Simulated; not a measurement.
NiS: single-point calculation

NiS (4 atoms in the cell), computed with DFT, PBE, dispersion d4, plane waves, PAW, spin-polarised.

The structure derives from an entry of the Crystallography Open Database. Figures and captions count atoms from 1; the log counts them from 0 in places.

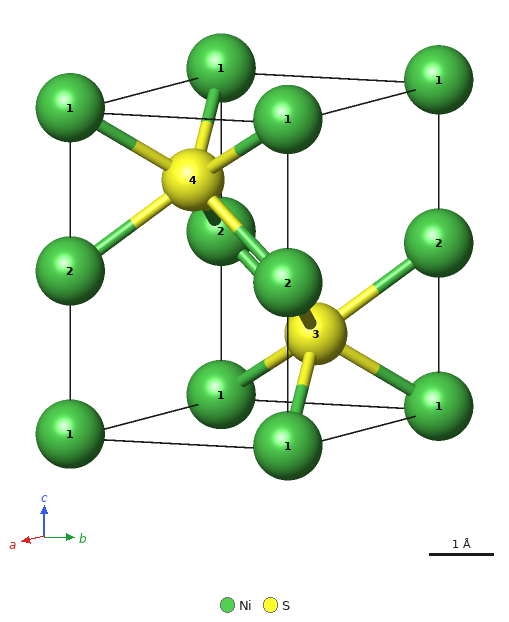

The structure (ball-and-stick view of the cell of the calculation, seen at an oblique angle; atoms are numbered from 1 in the order of the input). An atom can appear more than once, as a periodic image. Near neighbours in the periodic cell (some may lie outside the picture): Ni has 6 S at 2.41 Å; S has 6 Ni at 2.41 Å.

The input:
```yaml
crystal:
  lattice:
    - [3.490773946887, 1.650217885099e-18, 1.650217885099e-18]
    - [-1.745386973444, 3.023098916873, -8.251089425493e-19]
    - [2.588641877578e-18, -9.092768670545e-34, 5.266013199816]
  atoms:
    - { symbol: Ni, position: [-7.131888552198e-19, 9.412429849731e-35, 0.01228527521266], spin: 2.0 }
    - { symbol: Ni, position: [-7.110269214859e-19, 1.048813611827e-34, 0.5122480340938], spin: -2.0 }
    - { symbol: S, position: [0.3333333333333, 0.6666666666667, 0.2627274516188] }
    - { symbol: S, position: [0.6666666666667, 0.3333333333333, 0.7627392390747] }
basis:
  ecutwfc: 420
  ecutrho_ratio: 4
kpoints:
  mp_grid: { grid: [12, 12, 6] }
hamiltonian:
  xc: pbe
  dispersion: d4
scf:
  occupations: { method: gaussian, width: 0.05 }
output:
  forces: true
  stress: true
magnetization:
  spin_polarized: true
```

Run as:
```bash
dft run input.yaml --threads 4 --pin off --max-ram 9216MiB --backend cpu --events-out ev --progress --plain --runs-dir out
```

Output:
```
Engine: dft, aarch64-unknown-linux-gnu
Pseudopotentials: kind: paw
Pseudopotential: Ni, paw, valence charge 18, recommended cutoff 420 eV (normal), Ni.paw
Pseudopotential: S, paw, valence charge 6, recommended cutoff 420 eV (normal), S.paw
Functional definition: PBE
  parameter kappa = 0.804
  parameter beta = 0.06672455060314922
  exchange = pbe_x(kappa = kappa, mu = beta*pi^2/3)
  correlation = pbe_c(beta = beta)
Crystal: 4 atoms, lattice volume = 55.572 Å³
Basis set: ecut = 420 eV, 1103 PW (Γ), exchange–correlation on 48×48×72 points (8 copies of the dense FFT grid, shifted against one another)
Bands: 32, of which v1, the nominal top of the filled ones, is band 24 counted from 1 (23 counted from 0)
Symmetry: 6 space group operations
Space group: P3m1 (ITA 156), of the structure as read, at distance tolerance 3.8e-5 Å
Magnetic group: BNS 156.49 (UNI 1279), of the structure as read, at distance tolerance 3.8e-5 Å
k-points: 100 of 864 (time reversal used)
Non-local potential: Ni, projectors of the file, l = 0: 3, l = 1: 2, l = 2: 3, l = 3: 1
Non-local potential: S, projectors of the file, l = 0: 2, l = 1: 2, l = 2: 2
PAW form: soft (Blöchl's): semilocal exchange-correlation on the pseudo side does not see the compensation charge
PAW one-centre angular grid: Ni, 590 points (default); XC on 64 Gauss nodes
PAW one-centre angular grid: S, 110 points (default); XC on 64 Gauss nodes
Initial density: superposition of atomic densities (chi_scale 0.1, normalization cell)
Starting moments: Σ|m| = 4 μB on 2 of 4 sites
Starting magnetic order: compensated ferrimagnet; no operation exchanges its spin sublattices
Initial wavefunctions: pseudopotential atomic-orbital guess
Functional: x = pbe(κ = 0.804, μ = 0.2195149727645171), c = pbe(β = 0.06672455060314922)
iter 1 solved again at ethr=8.53e-4 eV; its pass at ethr=3.10e-3 eV (dr2=4.10e-1 eV) is discarded
SCF iter   1: F=—  HF=-13483.598762 eV  |F-HF|=—  |Δ(HF+E_count)|=         —  Δρ=8.47e-2 (↑8.47e-2 ↓8.47e-2)  dr2=4.09e-1  dr2_m=3.32e0  M=-0.000 μB ∫|m|=2.132 μB  β_m=0.30  ethr=8.53e-4  ⟨swp⟩=1.6  Hψ=32698  notcnv=0
Mixer restart at iter 1: flushing history
preconditioner: auto → Kerker (q_TF=auto, 2.662 Å⁻¹)  [metal: Δε(μ)=0.031 eV  Ē_g=9.222 eV  σ=0.050 eV  W_gap=0.32  n_scr=22 (ndim 8)  ℏωp=28.2 eV  f_vac=0.000  D(μ)=0.86/eV (n_scr^D=2)]
spin=Collinear: Kerker preconditioning applied to the charge; magnetization (m = ρ↑ − ρ↓) channel mixes plain (no charge-response kernel on spin).
SCF iter   2: F=—  HF=-13484.520643 eV  |F-HF|=—  |Δ(HF+E_count)|=   9.22e-1  Δρ=7.06e-2 (↑7.05e-2 ↓7.06e-2)  dr2=4.73e-1  dr2_m=2.29e0  M=-0.000 μB ∫|m|=1.921 μB  β_m=0.54  ethr=8.52e-4  ⟨swp⟩=2.0  Hψ=7972  notcnv=0
SCF iter   3: F=—  HF=-13486.654172 eV  |F-HF|=—  |Δ(HF+E_count)|=    2.13e0  Δρ=2.43e-2 (↑2.43e-2 ↓2.42e-2)  dr2=4.23e-1  dr2_m=5.57e-2  M=0.000 μB ∫|m|=1.514 μB  β_m=0.55  ethr=8.52e-4  ⟨swp⟩=3.1  Hψ=14896  notcnv=0  defer=494
SCF iter   4: F=—  HF=-13486.428452 eV  |F-HF|=—  |Δ(HF+E_count)|=   2.26e-1  Δρ=1.69e-2 (↑1.69e-2 ↓1.69e-2)  dr2=3.72e-1  dr2_m=6.67e-2  M=-0.000 μB ∫|m|=1.184 μB  β_m=0.60  ethr=8.52e-4  ⟨swp⟩=2.6  Hψ=13607  notcnv=0  defer=538
SCF iter   5: F=—  HF=-13486.359634 eV  |F-HF|=—  |Δ(HF+E_count)|=   6.88e-2  Δρ=4.14e-3 (↑4.14e-3 ↓4.03e-3)  dr2=1.11e-2  dr2_m=6.03e-3  M=0.000 μB ∫|m|=1.194 μB  β_m=0.80  ethr=7.75e-4  ⟨swp⟩=2.2  Hψ=8951  notcnv=0  defer=538
SCF iter   6: F=—  HF=-13486.366973 eV  |F-HF|=—  |Δ(HF+E_count)|=   7.34e-3  Δρ=2.41e-3 (↑2.41e-3 ↓2.38e-3)  dr2=6.25e-3  dr2_m=8.48e-5  M=-0.001 μB ∫|m|=1.191 μB  β_m=0.90  ethr=2.31e-5  ⟨swp⟩=2.4  Hψ=9661  notcnv=0  defer=534
SCF iter   7: F=—  HF=-13486.368021 eV  |F-HF|=—  |Δ(HF+E_count)|=   1.05e-3  Δρ=2.06e-3 (↑2.06e-3 ↓1.32e-3)  dr2=3.94e-3  dr2_m=1.36e-4  M=0.003 μB ∫|m|=1.173 μB  β_m=0.63  ethr=1.30e-5  ⟨swp⟩=2.0  Hψ=11405  notcnv=0  defer=539
SCF iter   8: F=—  HF=-13486.367633 eV  |F-HF|=—  |Δ(HF+E_count)|=   3.88e-4  Δρ=6.85e-4 (↑6.85e-4 ↓5.14e-4)  dr2=2.51e-4  dr2_m=1.36e-4  M=0.000 μB ∫|m|=1.165 μB  β_m=0.81  ethr=8.20e-6  ⟨swp⟩=2.0  Hψ=8601  notcnv=0  defer=542
SCF iter   9: F=—  HF=-13486.367705 eV  |F-HF|=—  |Δ(HF+E_count)|=   7.26e-5  Δρ=8.48e-5 (↑8.48e-5 ↓7.32e-5)  dr2=1.32e-5  dr2_m=2.33e-7  M=0.000 μB ∫|m|=1.153 μB  β_m=0.90  ethr=5.24e-7  ⟨swp⟩=2.0  Hψ=9262  notcnv=0  defer=542
SCF iter  10: F=—  HF=-13486.367716 eV  |F-HF|=—  |Δ(HF+E_count)|=   1.06e-5  Δρ=7.01e-5 (↑6.29e-5 ↓7.01e-5)  dr2=7.71e-6  dr2_m=1.80e-7  M=-0.000 μB ∫|m|=1.150 μB  β_m=0.95  ethr=2.76e-8  ⟨swp⟩=2.0  Hψ=9484  notcnv=0  defer=542
SCF iter  11: F=—  HF=-13486.367716 eV  |F-HF|=—  |Δ(HF+E_count)|=   2.93e-7  Δρ=3.39e-5 (↑3.39e-5 ↓2.64e-5)  dr2=1.41e-7  dr2_m=4.23e-7  M=-0.000 μB ∫|m|=1.149 μB  β_m=0.98  ethr=1.61e-8  ⟨swp⟩=2.1  Hψ=7855  notcnv=0  defer=542
SCF iter  12: F=—  HF=-13486.367716 eV  |F-HF|=—  |Δ(HF+E_count)|=   1.37e-7  Δρ=2.73e-5 (↑2.73e-5 ↓1.66e-5)  dr2=8.13e-7  dr2_m=3.27e-8  M=0.000 μB ∫|m|=1.149 μB  β_m=0.98  ethr=2.94e-10  ⟨swp⟩=2.0  Hψ=10181  notcnv=0  defer=542
SCF iter  13: F=—  HF=-13486.367716 eV  |F-HF|=—  |Δ(HF+E_count)|=   3.56e-8  Δρ=8.14e-6 (↑8.14e-6 ↓2.11e-6)  dr2=2.60e-8  dr2_m=1.20e-8  M=0.000 μB ∫|m|=1.148 μB  β_m=0.99  ethr=2.94e-10  ⟨swp⟩=2.1  Hψ=10125  notcnv=0  defer=542
SCF iter  14: F=—  HF=-13486.367716 eV  |F-HF|=—  |Δ(HF+E_count)|=  6.40e-10  Δρ=9.77e-6 (↑5.10e-6 ↓9.77e-6)  dr2=9.02e-8  dr2_m=3.80e-9  M=0.000 μB ∫|m|=1.148 μB  β_m=0.99  ethr=5.41e-11  ⟨swp⟩=2.0  Hψ=10911  notcnv=0  defer=542
SCF iter  15: F=—  HF=-13486.367716 eV  |F-HF|=—  |Δ(HF+E_count)|=   9.85e-9  Δρ=8.15e-6 (↑8.15e-6 ↓6.80e-6)  dr2=8.88e-8  dr2_m=8.92e-10  M=0.000 μB ∫|m|=1.148 μB  β_m=0.69  ethr=5.41e-11  ⟨swp⟩=2.2  Hψ=8922  notcnv=0  defer=542
SCF iter  16: F=-13486.367716 eV  HF=-13486.367716 eV  |F-HF|=3.46e-8  |Δ(HF+E_count)|=   8.68e-9  Δρ=4.49e-6 (↑4.39e-6 ↓4.49e-6)  dr2=3.60e-8  dr2_m=5.31e-10  M=0.000 μB ∫|m|=1.148 μB  ethr=5.41e-11  ⟨swp⟩=2.0  Hψ=18780  notcnv=0
SCF 1 converged in 16 iterations: F = -13486.367716 eV  dr2 = 3.60e-8
  greatest PAW one-centre occupation: 1.001 electrons in one spin orbital (limit 2), on the Ni atom at site 1 (counted from 0), in its partial waves of l = 1
```

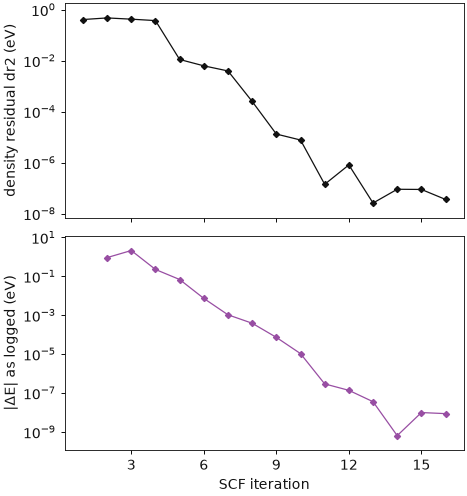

Convergence of the self-consistent field: density residual dr2 and size of the energy change against the SCF iteration. The residual falls unevenly and jumps up by a factor of two or more 2 times on the way down.

```
SCF converged after 16 iterations
Magnetization: 0.0000 μB (24.0000 up, 24.0000 down)
Absolute magnetization: 1.1490 μB (∫|ρ↑−ρ↓|, with the PAW one-centre terms)
Spin contamination: 0.4091 ħ² per cell (⟨S²⟩ above its minimum at these occupations)
Per-site moments (μB) at R_I (Å): [(0.48630132657725617, 0.9924656124930245), (-0.4863193174369179, 0.9924354142450361), (-0.0002868787389274751, 0.9924354142450361), (0.00030374973607842106, 0.9924656124930245)]
Free energy (F): -13486.367716 eV
Harris-Foulkes:  -13486.367716 eV  (|F-HF|=3.46e-8)
Internal energy: -13486.364876 eV  (E = F + TS)
E sigma→0 (E₀):  -13486.366296 eV
Entropy (-TS):   -0.002839 eV (-0.710 meV/atom)
Fermi energy:    12.512323 eV
--- Per-component energies (eV) ---
  E_band       = -714.916441
  E_kinetic    = 777.367157
  E_local      = -9076.130615  (includes V_loc(G=0)·N_el)
  E_nonlocal   = 1340.778088
  E_hartree    = 3855.818986
  E_xc         = -361.875781
  E_vxc        = -391.202681  (∫ρ·V_xc dr)
  E_paw        = -4469.475638  (= ΣΔE_a)
  E_vpaw       = -1077.369211  (= ΣTr[D̂ρ^β])
  E_aug_tail   = 0.001078  (compensation charges beyond the density's cutoff)
  E_ewald      = -5551.116463
  E_disp       = -1.731687  (pairwise vdW)
  E_smearing   = -0.002839  (= −TS)
  E_closure    = 0.000000  (closes the sum)
  Σ components = -13486.367716   (vs F -13486.367716, Δ=0.00e0)
--- Forces (eV/Å), atoms counted from 1 ---
  atom   1  Ni     0.00000000     0.00000000     0.00413768
  atom   2  Ni    -0.00000000    -0.00000000     0.00614439
  atom   3  S     -0.00000000    -0.00000000    -0.00485061
  atom   4  S      0.00000000     0.00000000    -0.00543145
  max |Σ_I F_I| component: 1.72e-8 eV/Å
--- Stress (GPa, compression-positive) ---
       -7.716097       0.000000       0.000000
        0.000000      -7.716097       0.000000
        0.000000       0.000000      -7.093575
  P = ⅓ Tr σ = -7.5086 GPa (-75.086 kbar)
```

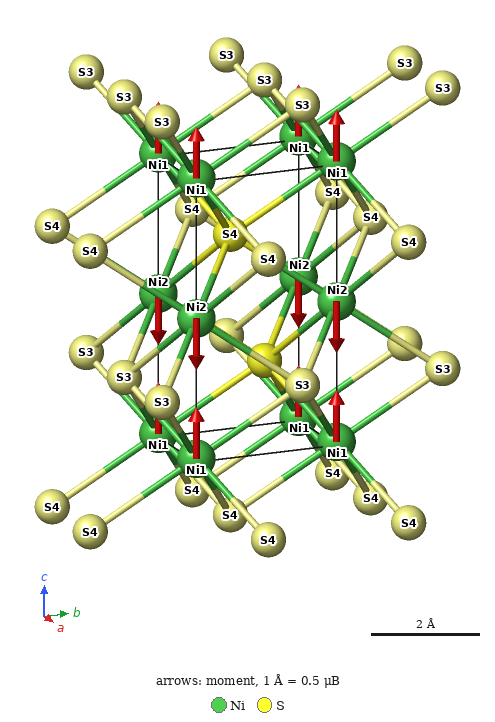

Magnetic moments of the sites as red arrows (ball-and-stick view of the cell of the calculation, seen slightly off an axis; neighbours outside the cell are drawn fainter; atoms are numbered from 1 in the order of the input); small moments hardly show. The run is collinear, so the axis drawn is arbitrary. Site moments: Ni2 (−0.49 μB); Ni1 (0.49 μB). They are counted near the atoms and needn't add up to the moment of the cell.

Results in brief:

| quantity | value |
| --- | --- |
| outcome | converged |
| space group (tolerance 0.01 Å) | P6₃/mmc (194) |
| electrons treated | 48 |
| free energy | −13486.3677 eV |
| Fermi energy | 12.512 eV |
| net moment of the cell | 0.00 μB |
| integrated absolute moment | 1.15 μB |
| pressure | −7.51 GPa |
| largest force (length of the vector) | 0.006 eV/Å |
| hardware | 4 threads of Arm Neoverse V2, 24 GiB of memory available, shared host |
| wall time | 13 s (CPU time 48 s) |
| peak memory | 0.53 GiB |

Remarks:

Settings chosen away from the usual ones: hamiltonian.dispersion = "d4". The cell is under a tension of 7.5 GPa at this level, so it is not at its equilibrium volume.
